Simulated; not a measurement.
# Geometry relaxation of SrLaAlO4 (part 1 of 2)

- system: SrLaAlO4 (7 atoms in the cell)
- method: DFT, PBE, plane waves, PAW, no spin polarisation

The structure derives from a Materials Project entry.

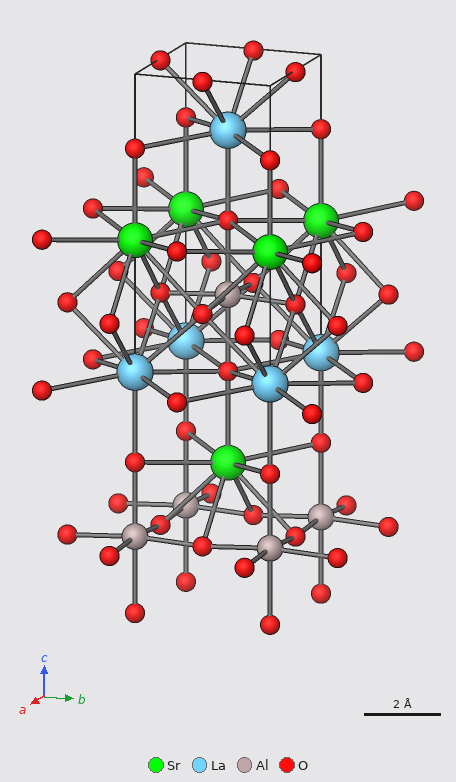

*The starting structure (ball-and-stick view of the cell 2 times as large as that of the calculation, set on its symmetry axes, seen slightly off an axis; bonded neighbours outside the cell are drawn too). An atom can appear more than once, as a periodic image.*

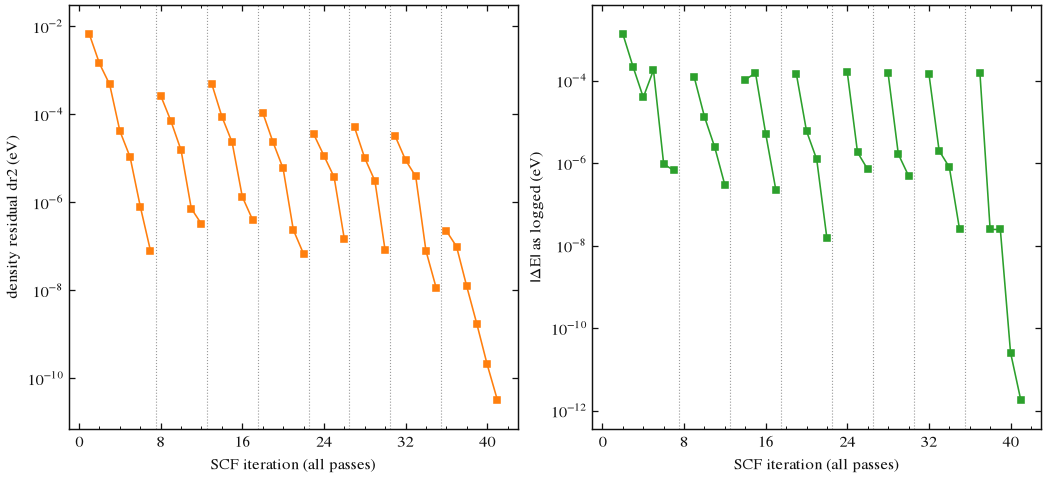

*Convergence of the self-consistent field: density residual dr2 and size of the energy change against the SCF iteration. The dotted lines part the SCF passes of the relaxation: geometry steps, rejected trials and re-solves on a re-selected basis.*

The 8 passes take 4 to 7 iterations each, 41 in all.

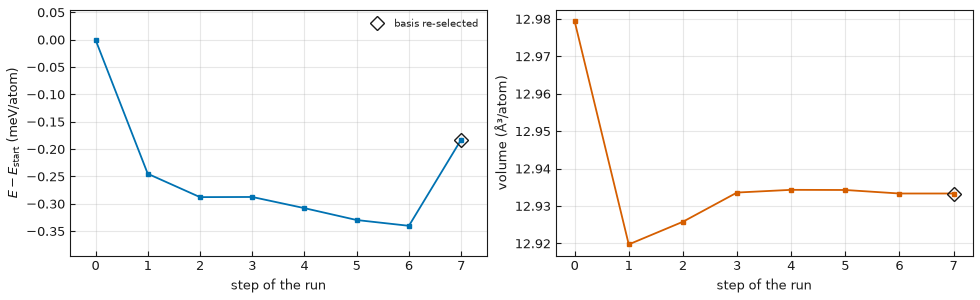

*Progress of the relaxation, step by step (the first geometry is step 0 here and step 1 in the log).*

After 6 geometry steps the energy has fallen by 0.3 meV per atom. The largest force component goes from 0.056 to 0.0026 eV/Å. Pressure: −0.57 GPa at the start and −0.03 GPa at the end. The largest move relative to the cell is that of Al3, 0.009 Å. By element the largest moves are Al 0.009 Å, O 0.008 Å, Sr 0.005 Å, La 0.004 Å. Cell: a = b 3.802 → 3.797 Å (−0.1 %), c 12.573 → 12.560 Å (−0.1 %). Volume −0.4 %. Among the contacts that change: Al3–O5 2.010 → 1.992 Å, Sr1–O4 2.480 → 2.466 Å, Al3–O4 2.074 → 2.087 Å, La2–O5 2.437 → 2.446 Å. The space group stays I4mm (No. 107). A last SCF at the same geometry on a re-selected plane-wave basis shifts the energy by +0.2 meV per atom. (Atoms are counted from 1 in the order of the input.)

The input and output of the run follow.

### Input file
```yaml
crystal:
  lattice:
    - [-1.900861, 1.900861, 6.286267]
    - [1.900861, -1.900861, 6.286267]
    - [1.900861, 1.900861, -6.286267]
  atoms:
    - { symbol: Sr, position: [0.642178, 0.642178, 0.0] }
    - { symbol: La, position: [0.358092, 0.358092, 0.0] }
    - { symbol: Al, position: [0.004376, 0.004376, 0.0] }
    - { symbol: O, position: [0.8394, 0.8394, 0.0] }
    - { symbol: O, position: [0.164277, 0.164277, 0.0] }
    - { symbol: O, position: [0.995839, 0.495839, 0.5] }
    - { symbol: O, position: [0.495839, 0.995839, 0.5] }
kpoints:
  mp_grid: { grid: [8, 8, 8] }
hamiltonian:
  xc: pbe
scf:
  occupations: { method: fermi_dirac, width: 0.02 }
relax:
  f_tol: 0.005
  cell: {}
```

Command:
```bash
dft run input.yaml --threads 4 --pin off --max-ram 5529MiB --backend cpu --events-out ev --progress --plain --runs-dir out
```

### Output
```
basis.fft_grid_basis auto: the FFT boxes are laid along the combinations [[1, 0, 1], [0, 1, 1], [0, 0, 1]] of the cell's own vectors, 3.802, 3.802 and 6.837 Å long. The dense box has 27×27×48 points. Along the cell's own vectors, as sized, it would have 48×48×48, 3.16 times as many. Of the 8 symmetry operations that the crystal satisfies within crystal.symmetry.tolerance (time reversal apart; of a slab, those that keep its plane) the dense box along the cell's own vectors carries 8, and the one as laid loses 6 of those. basis.fft_grid_basis: typed keeps the cell's own vectors: state it where this run's energies or levels are differenced outside the engine with another run's, or held beside a run that keeps those vectors.
Engine: dft, aarch64-unknown-linux-gnu
Pseudopotentials: kind: paw
Pseudopotential: Sr, paw, valence charge 10, recommended cutoff 420 eV (normal), Sr.paw
Pseudopotential: La, paw, valence charge 11, recommended cutoff 420 eV (normal), La.paw
Pseudopotential: Al, paw, valence charge 3, recommended cutoff 420 eV (normal), Al.paw
Pseudopotential: O, paw, valence charge 6, recommended cutoff 420 eV (normal), O.paw
Functional definition: PBE
  parameter kappa = 0.804
  parameter beta = 0.06672455060314922
  exchange = pbe_x(kappa = kappa, mu = beta*pi^2/3)
  correlation = pbe_c(beta = beta)
Crystal: 7 atoms, lattice volume = 90.856 Å³
Basis set: ecut = 420 eV, 1777 PW (Γ), FFT grids on a1+a3, a2+a3, a3, exchange–correlation on 54×54×96 points (8 copies of the dense FFT grid, shifted against one another)
Bands: 31, of which v1, the nominal top of the filled ones, is band 24 counted from 1 (23 counted from 0)
Symmetry: 8 space group operations
Space group: I4mm (ITA 107), of the structure as read, at distance tolerance 4.5e-5 Å
k-points: 59 of 512 (time reversal used)
Non-local potential: Sr, projectors of the file, l = 0: 3, l = 1: 2, l = 2: 2
Non-local potential: La, projectors of the file, l = 0: 3, l = 1: 2, l = 2: 2, l = 3: 3
Non-local potential: Al, projectors of the file, l = 0: 2, l = 1: 2, l = 2: 1
Non-local potential: O, projectors of the file, l = 0: 2, l = 1: 2, l = 2: 1
PAW form: soft (Blöchl's): semilocal exchange-correlation on the pseudo side does not see the compensation charge
PAW one-centre angular grid: Sr, 110 points (default); XC on 64 Gauss nodes
PAW one-centre angular grid: La, 590 points (default); XC on 64 Gauss nodes
PAW one-centre angular grid: Al, 110 points (default); XC on 64 Gauss nodes
PAW one-centre angular grid: O, 110 points (default); XC on 64 Gauss nodes
Initial density: superposition of atomic densities (neutral atoms: chi_scale 0, normalization atom), corrected by the library's trained network
Initial wavefunctions: pseudopotential atomic-orbital guess
Functional: x = pbe(κ = 0.804, μ = 0.2195149727645171), c = pbe(β = 0.06672455060314922)
SCF iter   1: F=—  HF=-12613.577280 eV  |F-HF|=—  |Δ(HF+E_count)|=         —  Δρ=2.57e-3  dr2=6.68e-3  ethr=1.77e-3  ⟨swp⟩=8.2  Hψ=9743  notcnv=0  defer=1
preconditioner: auto → Resta (q_TF=auto, 2.453 Å⁻¹)  ε∞=5.2  [insulator: Δε(μ)=3.149 eV  Ē_g=12.599 eV  σ=0.020 eV  W_gap=1.00  n_scr=24 (ndim 8)  ℏωp=25.8 eV  f_vac=0.000  D(μ)=0.00/eV (n_scr^D=0)  ε∞_Penn≈5.2]
SCF iter   2: F=—  HF=-12613.578618 eV  |F-HF|=—  |Δ(HF+E_count)|=   1.34e-3  Δρ=1.40e-3  dr2=1.43e-3  ethr=1.39e-5  ⟨swp⟩=2.8  Hψ=3980  notcnv=0  defer=143
SCF iter   3: F=—  HF=-12613.578833 eV  |F-HF|=—  |Δ(HF+E_count)|=   2.15e-4  Δρ=6.13e-4  dr2=4.77e-4  ethr=2.98e-6  ⟨swp⟩=2.0  Hψ=2570  notcnv=0  defer=143
SCF iter   4: F=—  HF=-12613.578872 eV  |F-HF|=—  |Δ(HF+E_count)|=   3.92e-5  Δρ=2.29e-4  dr2=4.17e-5  ethr=9.93e-7  ⟨swp⟩=2.0  Hψ=2487  notcnv=0  defer=143
SCF iter   5: F=—  HF=-12613.579051 eV  |F-HF|=—  |Δ(HF+E_count)|=   1.79e-4  Δρ=1.15e-4  dr2=1.07e-5  ethr=8.68e-8  ⟨swp⟩=2.0  Hψ=2883  notcnv=0  defer=143
SCF iter   6: F=—  HF=-12613.579052 eV  |F-HF|=—  |Δ(HF+E_count)|=   9.47e-7  Δρ=2.77e-5  dr2=8.04e-7  ethr=2.22e-8  ⟨swp⟩=2.1  Hψ=2524  notcnv=0  defer=143
SCF iter   7: F=-12613.579052 eV  HF=-12613.579052 eV  |F-HF|=4.71e-8  |Δ(HF+E_count)|=   6.60e-7  Δρ=9.10e-6  dr2=7.93e-8  ethr=2.08e-10  ⟨swp⟩=3.9  Hψ=7982  notcnv=0
SCF 1 converged in 7 iterations: F = -12613.579052 eV  dr2 = 7.93e-8
  greatest PAW one-centre occupation: 0.987 electrons in one spin orbital (limit 2), on the Sr atom at site 0 (counted from 0), in its partial waves of l = 0
relax step   1: F+E_penalty+E_count = -12613.57905222 eV  Δ(F+E_penalty+E_count) = +0.000e0 eV  max|allowed force component| = 5.558e-2 eV/Å  Δτ_max = 0.0000 Å  P = -0.567 GPa  Ω = 90.856 Å³  (7 SCF iters, dr2 threshold 1.00e-7 eV, accepted)
Crystal: 7 atoms, lattice volume = 90.438 Å³
Initial density: handed on by an earlier stage of this run
Initial wavefunctions: those handed on with the density
iter 1 solved again at ethr=5.50e-7 eV; its pass at ethr=3.10e-3 eV (dr2=2.64e-4 eV) is discarded
SCF iter   1: F=—  HF=-12613.580663 eV  |F-HF|=—  |Δ(HF+E_count)|=         —  Δρ=5.45e-4  dr2=2.67e-4  ethr=5.50e-7  ⟨swp⟩=2.7  Hψ=10383  notcnv=0
preconditioner: auto → Resta (q_TF=auto, 2.455 Å⁻¹)  ε∞=5.2  [insulator: Δε(μ)=3.144 eV  Ē_g=12.574 eV  σ=0.020 eV  W_gap=1.00  n_scr=24 (ndim 8)  ℏωp=25.9 eV  f_vac=0.000  D(μ)=0.00/eV (n_scr^D=0)  ε∞_Penn≈5.2]
SCF iter   2: F=—  HF=-12613.580783 eV  |F-HF|=—  |Δ(HF+E_count)|=   1.19e-4  Δρ=2.55e-4  dr2=7.08e-5  ethr=5.50e-7  ⟨swp⟩=2.0  Hψ=2518  notcnv=0
SCF iter   3: F=—  HF=-12613.580769 eV  |F-HF|=—  |Δ(HF+E_count)|=   1.32e-5  Δρ=1.33e-4  dr2=1.52e-5  ethr=1.48e-7  ⟨swp⟩=2.2  Hψ=2673  notcnv=0
SCF iter   4: F=—  HF=-12613.580767 eV  |F-HF|=—  |Δ(HF+E_count)|=   2.44e-6  Δρ=3.41e-5  dr2=7.24e-7  ethr=3.16e-8  ⟨swp⟩=2.0  Hψ=3124  notcnv=0
SCF iter   5: F=-12613.580767 eV  HF=-12613.580767 eV  |F-HF|=2.06e-7  |Δ(HF+E_count)|=   2.92e-7  Δρ=2.10e-5  dr2=3.21e-7  ethr=1.46e-9  ⟨swp⟩=4.5  Hψ=6397  notcnv=0
SCF 2 converged in 5 iterations: F = -12613.580767 eV  dr2 = 3.21e-7
relax step   2: F+E_penalty+E_count = -12613.58076706 eV  Δ(F+E_penalty+E_count) = -1.715e-3 eV  max|allowed force component| = 8.453e-2 eV/Å  Δτ_max = 0.0058 Å  P = +0.175 GPa  Ω = 90.438 Å³  energy of the carried Pulay correction = +1.389e-3 eV  (5 SCF iters, dr2 threshold 7.00e-7 eV, accepted)
Crystal: 7 atoms, lattice volume = 90.481 Å³
iter 1 solved again at ethr=8.91e-7 eV; its pass at ethr=3.10e-3 eV (dr2=4.27e-4 eV) is discarded
SCF iter   1: F=—  HF=-12613.581024 eV  |F-HF|=—  |Δ(HF+E_count)|=         —  Δρ=6.16e-4  dr2=4.97e-4  ethr=8.91e-7  ⟨swp⟩=2.1  Hψ=9134  notcnv=0
preconditioner: auto → Resta (q_TF=auto, 2.455 Å⁻¹)  ε∞=5.2  [insulator: Δε(μ)=3.108 eV  Ē_g=12.565 eV  σ=0.020 eV  W_gap=1.00  n_scr=24 (ndim 8)  ℏωp=25.9 eV  f_vac=0.000  D(μ)=0.00/eV (n_scr^D=0)  ε∞_Penn≈5.2]
SCF iter   2: F=—  HF=-12613.580919 eV  |F-HF|=—  |Δ(HF+E_count)|=   1.05e-4  Δρ=2.75e-4  dr2=8.87e-5  ethr=8.91e-7  ⟨swp⟩=2.0  Hψ=2882  notcnv=0
SCF iter   3: F=—  HF=-12613.581071 eV  |F-HF|=—  |Δ(HF+E_count)|=   1.52e-4  Δρ=1.38e-4  dr2=2.32e-5  ethr=1.85e-7  ⟨swp⟩=2.0  Hψ=2931  notcnv=0
SCF iter   4: F=—  HF=-12613.581066 eV  |F-HF|=—  |Δ(HF+E_count)|=   5.15e-6  Δρ=3.82e-5  dr2=1.34e-6  ethr=4.83e-8  ⟨swp⟩=2.0  Hψ=2884  notcnv=0
SCF iter   5: F=-12613.581066 eV  HF=-12613.581066 eV  |F-HF|=2.98e-7  |Δ(HF+E_count)|=   2.20e-7  Δρ=2.37e-5  dr2=4.06e-7  ethr=9.30e-10  ⟨swp⟩=5.0  Hψ=7252  notcnv=0
SCF 3 converged in 5 iterations: F = -12613.581066 eV  dr2 = 4.06e-7
relax step   3: F+E_penalty+E_count = -12613.58106568 eV  Δ(F+E_penalty+E_count) = -2.986e-4 eV  max|allowed force component| = 6.039e-2 eV/Å  Δτ_max = 0.0048 Å  P = +0.068 GPa  Ω = 90.481 Å³  energy of the carried Pulay correction = +1.248e-3 eV  (5 SCF iters, dr2 threshold 4.47e-7 eV, accepted)
Crystal: 7 atoms, lattice volume = 90.535 Å³
iter 1 solved again at ethr=2.08e-7 eV; its pass at ethr=3.10e-3 eV (dr2=1.00e-4 eV) is discarded
SCF iter   1: F=—  HF=-12613.580924 eV  |F-HF|=—  |Δ(HF+E_count)|=         —  Δρ=2.46e-4  dr2=1.10e-4  ethr=2.08e-7  ⟨swp⟩=2.5  Hψ=9090  notcnv=0
preconditioner: auto → Resta (q_TF=auto, 2.454 Å⁻¹)  ε∞=5.2  [insulator: Δε(μ)=3.124 eV  Ē_g=12.565 eV  σ=0.020 eV  W_gap=1.00  n_scr=24 (ndim 8)  ℏωp=25.9 eV  f_vac=0.000  D(μ)=0.00/eV (n_scr^D=0)  ε∞_Penn≈5.2]
SCF iter   2: F=—  HF=-12613.581071 eV  |F-HF|=—  |Δ(HF+E_count)|=   1.47e-4  Δρ=1.14e-4  dr2=2.37e-5  ethr=2.08e-7  ⟨swp⟩=2.2  Hψ=2820  notcnv=0
SCF iter   3: F=—  HF=-12613.581065 eV  |F-HF|=—  |Δ(HF+E_count)|=   5.98e-6  Δρ=7.47e-5  dr2=5.88e-6  ethr=4.94e-8  ⟨swp⟩=2.0  Hψ=2923  notcnv=0
SCF iter   4: F=—  HF=-12613.581064 eV  |F-HF|=—  |Δ(HF+E_count)|=   1.23e-6  Δρ=1.86e-5  dr2=2.38e-7  ethr=1.23e-8  ⟨swp⟩=2.4  Hψ=3034  notcnv=0
SCF iter   5: F=-12613.581064 eV  HF=-12613.581064 eV  |F-HF|=4.67e-8  |Δ(HF+E_count)|=   1.50e-8  Δρ=9.59e-6  dr2=6.78e-8  ethr=4.75e-10  ⟨swp⟩=4.8  Hψ=6517  notcnv=0
SCF 4 converged in 5 iterations: F = -12613.581064 eV  dr2 = 6.78e-8
relax step   4: F+E_penalty+E_count = -12613.58106354 eV  Δ(F+E_penalty+E_count) = +2.134e-6 eV  max|allowed force component| = 5.332e-2 eV/Å  Δτ_max = 0.0029 Å  P = -0.018 GPa  Ω = 90.535 Å³  energy of the carried Pulay correction = +1.066e-3 eV  (5 SCF iters, dr2 threshold 2.28e-7 eV, accepted)
Crystal: 7 atoms, lattice volume = 90.540 Å³
iter 1 solved again at ethr=7.27e-8 eV; its pass at ethr=3.10e-3 eV (dr2=3.49e-5 eV) is discarded
SCF iter   1: F=—  HF=-12613.581052 eV  |F-HF|=—  |Δ(HF+E_count)|=         —  Δρ=2.17e-4  dr2=3.54e-5  ethr=7.27e-8  ⟨swp⟩=2.1  Hψ=8637  notcnv=0
preconditioner: auto → Resta (q_TF=auto, 2.454 Å⁻¹)  ε∞=5.2  [insulator: Δε(μ)=3.127 eV  Ē_g=12.567 eV  σ=0.020 eV  W_gap=1.00  n_scr=24 (ndim 8)  ℏωp=25.9 eV  f_vac=0.000  D(μ)=0.00/eV (n_scr^D=0)  ε∞_Penn≈5.2]
SCF iter   2: F=—  HF=-12613.581209 eV  |F-HF|=—  |Δ(HF+E_count)|=   1.57e-4  Δρ=1.11e-4  dr2=1.15e-5  ethr=7.27e-8  ⟨swp⟩=2.1  Hψ=2475  notcnv=0
SCF iter   3: F=—  HF=-12613.581207 eV  |F-HF|=—  |Δ(HF+E_count)|=   1.82e-6  Δρ=6.85e-5  dr2=3.74e-6  ethr=2.39e-8  ⟨swp⟩=2.0  Hψ=2491  notcnv=0
SCF iter   4: F=-12613.581207 eV  HF=-12613.581207 eV  |F-HF|=2.53e-8  |Δ(HF+E_count)|=   7.00e-7  Δρ=1.09e-5  dr2=1.47e-7  ethr=3.70e-10  ⟨swp⟩=4.0  Hψ=9086  notcnv=0
SCF 5 converged in 4 iterations: F = -12613.581207 eV  dr2 = 1.47e-7
relax step   5: F+E_penalty+E_count = -12613.58120655 eV  Δ(F+E_penalty+E_count) = -1.430e-4 eV  max|allowed force component| = 4.370e-2 eV/Å  Δτ_max = 0.0047 Å  P = -0.015 GPa  Ω = 90.540 Å³  energy of the carried Pulay correction = +1.049e-3 eV  (4 SCF iters, dr2 threshold 1.78e-7 eV, accepted)
iter 1 solved again at ethr=1.04e-7 eV; its pass at ethr=3.10e-3 eV (dr2=4.97e-5 eV) is discarded
```

Timing: the PBE relaxation behind this (7 atoms in its input) took 28 s on 4 threads of Arm Neoverse V2, with a peak memory of 0.46 GiB. The host was shared with other jobs. The program was a development build.
